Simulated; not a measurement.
# AlN (P6_3mc): the host for defect calculations

Aim: the runs on the perfect crystal AlN (P6_3mc) that a defect calculation needs first.

Calculated with an electronic-structure code; plane-wave PAW DFT, r2SCAN; single point of the host's primitive cell on a dense mesh; PAW set soft_1, in the first sound run; inputs show where later runs differ.

## Step 1: The structure

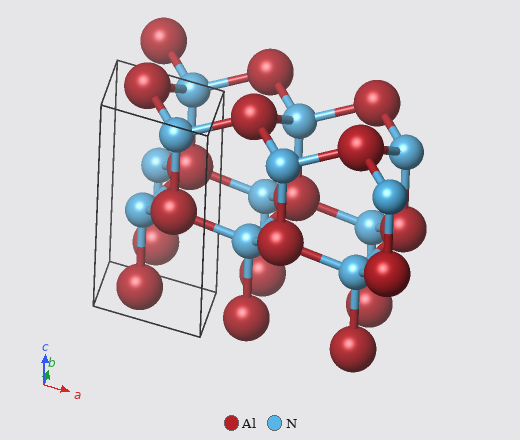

Start, viewed slightly off an axis; aluminium red, nitrogen blue. 3×2×1 cells are drawn. Some periodic images of atoms are drawn too.

## Step 2: Primitive cell on a dense mesh

A dense mesh gives the host's converged energy, against which the supercell's sampling is tested.

Contents of dense/input.yaml:

```yaml
crystal:
  lattice:
    - [3.0599240176, 2.82e-08, 0.0]
    - [-1.5299620333, 2.6499719188, 0.0]
    - [0.0, 0.0, 4.9035652766]
  atoms:
    - { symbol: Al, position: [0.6666666667, 0.3333333333, 0.4992033348] }
    - { symbol: Al, position: [0.3333333333, 0.6666666667, 0.9992033348] }
    - { symbol: "N", position: [0.6666666667, 0.3333333333, 0.8807966652] }
    - { symbol: "N", position: [0.3333333333, 0.6666666667, 0.3807966652] }
basis:
  ecutwfc: 500
  xc_grid: 2
hamiltonian:
  xc: r2scan
  pseudopotentials: { kind: paw, paw: { folder: soft_1 } }
kpoints:
  mp_grid: { grid: [10, 10, 6] }
scf:
  occupations: { method: fermi_dirac, width: 0.01 }
  max_iter: 80
```

The run is started by

```
$ dft run input.yaml --threads 4 --pin off --max-ram 7536MiB --backend cpu --events-out ev --progress --plain --runs-dir out
```

Numbers of over 12 decimals in the logs are rounded to 6 here.

Log:

```text
Engine: dft, aarch64-unknown-linux-gnu
Pseudopotentials: kind: paw
Pseudopotential: Al, paw, valence charge 3, recommended cutoff 500 eV (meta_gga), soft_1/Al.paw
Pseudopotential: N, paw, valence charge 5, recommended cutoff 500 eV (meta_gga), soft_1/N.paw
Functional definition: r2SCAN
  parameter k0 = 0.174
  parameter k1 = 0.065
  parameter a1 = 4.9479
  exchange = r2scan_x(k0 = k0, k1 = k1, a1 = a1)
  correlation = r2scan_c
Crystal: 4 atoms, lattice volume = 39.762 Å³
Basis set: ecut = 500 eV, 1013 PW (Γ), exchange–correlation on 48×48×72 points (8 copies of the dense FFT grid, shifted against one another)
Bands: 12, of which v1, the nominal top of the filled ones, is band 8 counted from 1 (7 counted from 0)
Symmetry: 12 space group operations
Space group: P63mc (ITA 186), of the structure as read, at distance tolerance 3.4e-5 Å
k-points: 56 of 600 (time reversal used)
Non-local potential: Al, projectors of the file, l = 0: 2, l = 1: 2, l = 2: 1
Non-local potential: N, projectors of the file, l = 0: 2, l = 1: 2, l = 2: 1
PAW form: soft (Blöchl's): semilocal exchange-correlation on the pseudo side does not see the compensation charge
PAW frozen core: Al, regenerated for the run's functional (the file was generated under x = pbe(κ = 0.804, μ = 0.219515), c = pbe(β = 0.066725))
PAW frozen core: N, regenerated for the run's functional (the file was generated under x = pbe(κ = 0.804, μ = 0.219515), c = pbe(β = 0.066725))
PAW one-centre angular grid: Al, 302 points (default); XC on 160 Gauss nodes
PAW one-centre angular grid: N, 302 points (default); XC on 160 Gauss nodes
Initial density: superposition of atomic densities (chi_scale 0.1, normalization cell, long waves kept (reshape's long-wave potential 0.00 eV rms))
Initial wavefunctions: pseudopotential atomic-orbital guess
Functional: x = r2scan, c = r2scan; τ floored in thin density (d = 2e-4 eV/Å³)
SCF iter   1: F=—  HF=-1859.121657 eV  |F-HF|=—  |Δ(HF+E_count)|=         —  Δρ=1.43e-1  dr2=9.74e0  dr2_τ=1.18e0  ethr=3.10e-3  ⟨swp⟩=6.1  Hψ=4432  notcnv=0
preconditioner: auto → none  [insulator: Δε(μ)=6.128 eV  Ē_g=15.627 eV  σ=0.010 eV  W_gap=1.00  n_scr=2 (ndim 8)  ℏωp=23.6 eV  f_vac=0.000  D(μ)=0.00/eV (n_scr^D=0)  ε∞_Penn≈3.3]
SCF iter   2: F=—  HF=-1856.928862 eV  |F-HF|=—  |Δ(HF+E_count)|=    2.19e0  Δρ=6.42e-2  dr2=7.71e-1  dr2_τ=4.02e-1  ethr=3.10e-3  ⟨swp⟩=3.4  Hψ=2200  notcnv=0
SCF iter   3: F=—  HF=-1856.908499 eV  |F-HF|=—  |Δ(HF+E_count)|=   2.04e-2  Δρ=2.43e-2  dr2=1.22e-1  dr2_τ=7.45e-3  ethr=3.10e-3  ⟨swp⟩=2.6  Hψ=1602  notcnv=0
SCF iter   4: F=—  HF=-1856.914805 eV  |F-HF|=—  |Δ(HF+E_count)|=   6.31e-3  Δρ=1.79e-3  dr2=9.54e-4  dr2_τ=6.61e-5  ethr=7.62e-4  ⟨swp⟩=2.8  Hψ=1312  notcnv=0
SCF iter   5: F=—  HF=-1856.914683 eV  |F-HF|=—  |Δ(HF+E_count)|=   1.22e-4  Δρ=4.10e-4  dr2=7.15e-5  dr2_τ=2.14e-6  ethr=5.96e-6  ⟨swp⟩=2.8  Hψ=1301  notcnv=0
SCF iter   6: F=—  HF=-1856.914668 eV  |F-HF|=—  |Δ(HF+E_count)|=   1.54e-5  Δρ=2.07e-5  dr2=1.27e-7  dr2_τ=1.11e-8  ethr=4.47e-7  ⟨swp⟩=2.3  Hψ=1016  notcnv=0
SCF iter   7: F=-1856.914668 eV  HF=-1856.914668 eV  |F-HF|=2.59e-9  |Δ(HF+E_count)|=   4.82e-8  Δρ=3.45e-6  dr2=3.57e-9  dr2_τ=1.69e-10  ethr=6.25e-10  ⟨swp⟩=2.0  Hψ=1348  notcnv=0
SCF 1 converged in 7 iterations: F = -1856.914668 eV  dr2 = 3.57e-9
  greatest PAW one-centre occupation: 0.801 electrons in one spin orbital (limit 2), on the N atom at site 3 (counted from 0), in its partial waves of l = 0
SCF converged after 7 iterations
Free energy (F): -1856.914668 eV
Harris-Foulkes:  -1856.914668 eV  (|F-HF|=2.59e-9)
Internal energy: -1856.914668 eV  (E = F + TS)
E sigma→0 (E₀):  -1856.914668 eV
Fermi energy:    10.059236 eV
--- Per-component energies (eV) ---
  E_band       = 29.324687
  E_kinetic    = 319.841065
  E_local      = -413.108874  (includes V_loc(G=0)·N_el)
  E_nonlocal   = 87.981537
  E_hartree    = 154.744705
  E_xc         = -193.921535
  E_vxc        = -237.517373  (∫ρ·V_xc dr)
  E_paw        = -1210.641580  (= ΣΔE_a)
  E_vpaw       = -49.967721  (= ΣTr[D̂ρ^β])
  E_aug_tail   = 0.000034  (compensation charges beyond the density's cutoff)
  E_vtau       = 12.607588  (kinetic-family band-sum trace: ∫τ·v_τ [+ j·A + Jᵃ·Aᵃ] dr)
  E_ewald      = -601.630674
  E_core_change = -0.179346  (= ΣΔE_core)
  E_smearing   = -0.000000  (= −TS)
  E_closure    = 0.000000  (closes the sum)
  Σ components = -1856.914668   (vs F -1856.914668, Δ=0.00e0)
```

Elapsed: 1.5 s, on 4 threads of Arm Neoverse V1, shared host; peak memory 0.33 GiB; 5.4 s of CPU time.

## Step 3: Self-consistent run

This step: plane-wave PAW DFT, r2SCAN; single point of the defect-free supercell, a test of its k-points; PAW set soft_1.

System of this step: AlN (P6_3mc). The cell holds 72 atoms: 36 Al and 36 N. Its edges and angles: a = 9.180 Å, b = 9.180 Å, c = 9.807 Å, α = 90.0°, β = 90.0°, γ = 120.0°.

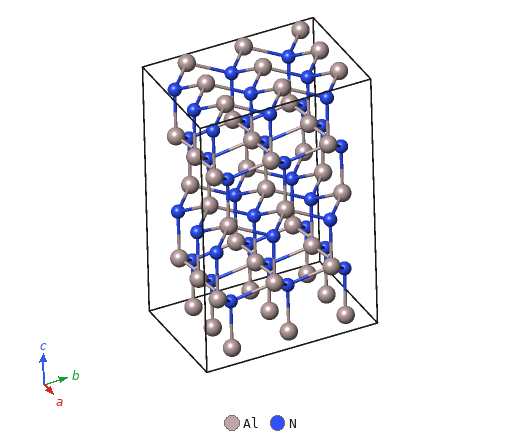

The cell of this step (aluminium light grey, nitrogen blue). Some periodic images of atoms are drawn too.

Contents of pristine.sampling/input.yaml:

```yaml
crystal:
  lattice:
    - [9.1797720529, 8.47e-08, 0.0]
    - [-4.5898860998, 7.9499157564, 0.0]
    - [0.0, 0.0, 9.8071305533]
  atoms:
    - { symbol: Al, position: [0.2222222222, 0.1111111111, 0.2496016674] }
    - { symbol: Al, position: [0.1111111111, 0.2222222222, 0.4996016674] }
    - { symbol: "N", position: [0.2222222222, 0.1111111111, 0.4403983326] }
    - { symbol: "N", position: [0.1111111111, 0.2222222222, 0.1903983326] }
    - { symbol: Al, position: [0.2222222222, 0.1111111111, 0.7496016674] }
    - { symbol: Al, position: [0.1111111111, 0.2222222222, 0.9996016674] }
    - { symbol: "N", position: [0.2222222222, 0.1111111111, 0.9403983326] }
    - { symbol: "N", position: [0.1111111111, 0.2222222222, 0.6903983326] }
    - { symbol: Al, position: [0.2222222222, 0.4444444444, 0.2496016674] }
    - { symbol: Al, position: [0.1111111111, 0.5555555556, 0.4996016674] }
    - { symbol: "N", position: [0.2222222222, 0.4444444444, 0.4403983326] }
    - { symbol: "N", position: [0.1111111111, 0.5555555556, 0.1903983326] }
    - { symbol: Al, position: [0.2222222222, 0.4444444444, 0.7496016674] }
    - { symbol: Al, position: [0.1111111111, 0.5555555556, 0.9996016674] }
    - { symbol: "N", position: [0.2222222222, 0.4444444444, 0.9403983326] }
    - { symbol: "N", position: [0.1111111111, 0.5555555556, 0.6903983326] }
    - { symbol: Al, position: [0.2222222222, 0.7777777778, 0.2496016674] }
    - { symbol: Al, position: [0.1111111111, 0.8888888889, 0.4996016674] }
    - { symbol: "N", position: [0.2222222222, 0.7777777778, 0.4403983326] }
    - { symbol: "N", position: [0.1111111111, 0.8888888889, 0.1903983326] }
    - { symbol: Al, position: [0.2222222222, 0.7777777778, 0.7496016674] }
    - { symbol: Al, position: [0.1111111111, 0.8888888889, 0.9996016674] }
    - { symbol: "N", position: [0.2222222222, 0.7777777778, 0.9403983326] }
    - { symbol: "N", position: [0.1111111111, 0.8888888889, 0.6903983326] }
    - { symbol: Al, position: [0.5555555556, 0.1111111111, 0.2496016674] }
    - { symbol: Al, position: [0.4444444444, 0.2222222222, 0.4996016674] }
    - { symbol: "N", position: [0.5555555556, 0.1111111111, 0.4403983326] }
    - { symbol: "N", position: [0.4444444444, 0.2222222222, 0.1903983326] }
    - { symbol: Al, position: [0.5555555556, 0.1111111111, 0.7496016674] }
    - { symbol: Al, position: [0.4444444444, 0.2222222222, 0.9996016674] }
    - { symbol: "N", position: [0.5555555556, 0.1111111111, 0.9403983326] }
    - { symbol: "N", position: [0.4444444444, 0.2222222222, 0.6903983326] }
    - { symbol: Al, position: [0.5555555556, 0.4444444444, 0.2496016674] }
    - { symbol: Al, position: [0.4444444444, 0.5555555556, 0.4996016674] }
    - { symbol: "N", position: [0.5555555556, 0.4444444444, 0.4403983326] }
    - { symbol: "N", position: [0.4444444444, 0.5555555556, 0.1903983326] }
    - { symbol: Al, position: [0.5555555556, 0.4444444444, 0.7496016674] }
    - { symbol: Al, position: [0.4444444444, 0.5555555556, 0.9996016674] }
    - { symbol: "N", position: [0.5555555556, 0.4444444444, 0.9403983326] }
    - { symbol: "N", position: [0.4444444444, 0.5555555556, 0.6903983326] }
    - { symbol: Al, position: [0.5555555556, 0.7777777778, 0.2496016674] }
    - { symbol: Al, position: [0.4444444444, 0.8888888889, 0.4996016674] }
    - { symbol: "N", position: [0.5555555556, 0.7777777778, 0.4403983326] }
    - { symbol: "N", position: [0.4444444444, 0.8888888889, 0.1903983326] }
    - { symbol: Al, position: [0.5555555556, 0.7777777778, 0.7496016674] }
    - { symbol: Al, position: [0.4444444444, 0.8888888889, 0.9996016674] }
    - { symbol: "N", position: [0.5555555556, 0.7777777778, 0.9403983326] }
    - { symbol: "N", position: [0.4444444444, 0.8888888889, 0.6903983326] }
    - { symbol: Al, position: [0.8888888889, 0.1111111111, 0.2496016674] }
    - { symbol: Al, position: [0.7777777778, 0.2222222222, 0.4996016674] }
    - { symbol: "N", position: [0.8888888889, 0.1111111111, 0.4403983326] }
    - { symbol: "N", position: [0.7777777778, 0.2222222222, 0.1903983326] }
    - { symbol: Al, position: [0.8888888889, 0.1111111111, 0.7496016674] }
    - { symbol: Al, position: [0.7777777778, 0.2222222222, 0.9996016674] }
    - { symbol: "N", position: [0.8888888889, 0.1111111111, 0.9403983326] }
    - { symbol: "N", position: [0.7777777778, 0.2222222222, 0.6903983326] }
    - { symbol: Al, position: [0.8888888889, 0.4444444444, 0.2496016674] }
    - { symbol: Al, position: [0.7777777778, 0.5555555556, 0.4996016674] }
    - { symbol: "N", position: [0.8888888889, 0.4444444444, 0.4403983326] }
    - { symbol: "N", position: [0.7777777778, 0.5555555556, 0.1903983326] }
    - { symbol: Al, position: [0.8888888889, 0.4444444444, 0.7496016674] }
    - { symbol: Al, position: [0.7777777778, 0.5555555556, 0.9996016674] }
    - { symbol: "N", position: [0.8888888889, 0.4444444444, 0.9403983326] }
    - { symbol: "N", position: [0.7777777778, 0.5555555556, 0.6903983326] }
    - { symbol: Al, position: [0.8888888889, 0.7777777778, 0.2496016674] }
    - { symbol: Al, position: [0.7777777778, 0.8888888889, 0.4996016674] }
    - { symbol: "N", position: [0.8888888889, 0.7777777778, 0.4403983326] }
    - { symbol: "N", position: [0.7777777778, 0.8888888889, 0.1903983326] }
    - { symbol: Al, position: [0.8888888889, 0.7777777778, 0.7496016674] }
    - { symbol: Al, position: [0.7777777778, 0.8888888889, 0.9996016674] }
    - { symbol: "N", position: [0.8888888889, 0.7777777778, 0.9403983326] }
    - { symbol: "N", position: [0.7777777778, 0.8888888889, 0.6903983326] }
basis:
  ecutwfc: 500
  xc_grid: 2
hamiltonian:
  xc: r2scan
  pseudopotentials: { kind: paw, paw: { folder: soft_1 } }
kpoints:
  mp_grid: { grid: [1, 1, 1], shift: [0.25, 0.25, 0.25] }
scf:
  occupations: { method: fermi_dirac, width: 0.01 }
  max_iter: 80
```

Log:

```text
[...]
Crystal: 72 atoms, lattice volume = 715.709 Å³
Basis set: ecut = 500 eV, 18143 PW (Γ), exchange–correlation on 144×144×144 points (8 copies of the dense FFT grid, shifted against one another)
Bands: 216, of which v1, the nominal top of the filled ones, is band 144 counted from 1 (143 counted from 0)
Symmetry: 36 space group operations
k-points: 1
[...]
SCF iter   1: F=—  HF=-33464.728905 eV  |F-HF|=—  |Δ(HF+E_count)|=         —  Δρ=1.43e-1  dr2=1.74e2  dr2_τ=2.12e1  ethr=3.10e-3  ⟨swp⟩=6.0  Hψ=863  notcnv=0  defer=42
[...]
SCF iter   3: F=—  HF=-33425.147884 eV  |F-HF|=—  |Δ(HF+E_count)|=    3.87e0  Δρ=2.46e-2  dr2=2.74e0  dr2_τ=1.55e-1  ethr=3.10e-3  ⟨swp⟩=3.0  Hψ=296  notcnv=0  defer=14
automatic band count: iteration 3 solves 166 bands in place of 216: the levels show a gap, and the empty bands left out lie too high to hold charge; the band table lists the bands solved (type scf.n_extra_bands for more)
SCF iter   4: F=—  HF=-33425.475557 eV  |F-HF|=—  |Δ(HF+E_count)|=   3.28e-1  Δρ=2.36e-3  dr2=3.20e-2  dr2_τ=3.14e-3  ethr=9.53e-4  ⟨swp⟩=3.0  Hψ=303  notcnv=0  defer=14
[...]
SCF iter   8: F=-33425.472326 eV  HF=-33425.472326 eV  |F-HF|=1.46e-10  |Δ(HF+E_count)|=   1.34e-8  Δρ=2.67e-7  dr2=4.24e-10  dr2_τ=2.50e-11  ethr=3.18e-11  ⟨swp⟩=1.0  Hψ=426  notcnv=0
SCF 1 converged in 8 iterations: F = -33425.472326 eV  dr2 = 4.24e-10
[...]
SCF converged after 8 iterations
Free energy (F): -33425.472326 eV
[...]
Internal energy: -33425.472326 eV  (E = F + TS)
E sigma→0 (E₀):  -33425.472326 eV
Fermi energy:    10.325207 eV
[...]
```

The job ended after 9.6 s (4 threads; peak memory 1.4 GiB; 36 s of CPU time).

Numbers from this step:

| Item | Value |
| --- | --- |
| energy over dense mesh | -0.01400 eV/atom |

[end of part 1 of 3]

[Logs are printed without paths, hosts, clocks, repeated set-up lines and the standing remarks that a program may print on its own settings, such as how far it seeks lower states.]

[Hosts, paths, dates, database ids (printed as entryN), source tags and the programs' standing remarks are cut or masked in the printed files.]

[Runs of the host that timed out are not shown.]

[For some hosts the program warned that the k-mesh of the response run may be too coarse for force constants and the static dielectric constant; such warnings are not always shown.]
